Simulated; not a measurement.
## C₂H₅B: single-point calculation

System: C₂H₅B.
Method: RKS BHLYP-D4/def2-TZVPP.

The geometry comes from this level: PBE0-D4/def2-TZVP.

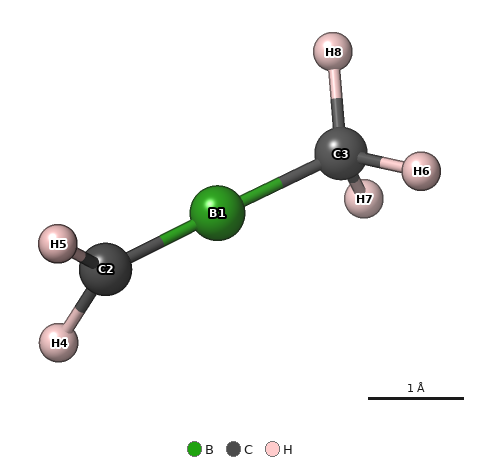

**Figure 1.** The input geometry (ball-and-stick view, seen at a tilt; atoms are numbered from 1 in the order of the input). Bond lengths as drawn: B–C 1.38 to 1.52 Å and C–H 1.09 to 1.10 Å.

**Results in brief**

- outcome: converged
- total energy: −2829.9530 eV
- mean-field energy: −2829.8412 eV
- dispersion energy: −0.1117 eV
- SCF solution under orbital rotations: stable
- hardware: 4 threads of Intel Xeon @ 2.50GHz, 180 GiB of memory available, shared host
- wall time: 2.8 s (CPU time 6.2 s)
- peak memory: 0.48 GiB

**Input**
```yaml
crystal:
  periodic: [false, false, false]
  atoms:
    - {symbol: B, position_ang: [-0.092389, 0.597707, -0.207523]}
    - {symbol: C, position_ang: [0.991329, 1.315266, 0.255980]}
    - {symbol: C, position_ang: [-1.302232, -0.157529, -0.744290]}
    - {symbol: H, position_ang: [1.168514, 2.347886, -0.028020]}
    - {symbol: H, position_ang: [1.728844, 0.891406, 0.930191]}
    - {symbol: H, position_ang: [-1.999601, -0.463973, 0.038527]}
    - {symbol: H, position_ang: [-1.842587, 0.537279, -1.400615]}
    - {symbol: H, position_ang: [-1.031264, -1.023279, -1.352766]}
basis:
  gaussian: {orbitals: def2-TZVPP}
hamiltonian: {xc: {name: BHLYP}, dispersion: d4}
```

Launched with:
```bash
dft run in.yaml --threads 4 --pin off --events-out ev --progress --plain --max-ram 9574MiB
```

**Log**
```
Functional definition: BHLYP
  name "BHLYP"
  cite "Becke, J. Chem. Phys. 98, 1372 (1993) doi:10.1063/1.464304"
  cite "Becke, Phys. Rev. A 38, 3098 (1988) doi:10.1103/PhysRevA.38.3098"
  cite "Lee, Yang & Parr, Phys. Rev. B 37, 785 (1988) doi:10.1103/PhysRevB.37.785"
  parameter a = 0.5
  exchange = (1 - a)*b88_x + a*exact_x
  correlation = lyp_c
946 factors; their error is unknown
mean field evaluation 1: about -2822.9571 eV, gradient 5.5e1 eV
mean field evaluation 2: about -2824.5710 eV, gradient 4.6e1 eV
mean field evaluation 4: about -2829.8238 eV, gradient 2.2e0 eV
mean field evaluation 8: about -2829.8372 eV, gradient 6.8e-2 eV
mean field evaluation 16: about -2829.8411 eV, gradient 2.9e-5 eV
mean field -2829.84108045 eV, -103.9947415714 hartree, gradient 2.9e-5 eV, S^2 0.000000; 0 other end points of the search recorded, 0 dependent functions left out
reference -2829.84124287 eV, -103.9947475400 hartree; 11, 11 occupied and 152, 152 virtual orbitals, 946 factors
Total energy: -2829.95296207 eV, -103.9988531452 hartree
```
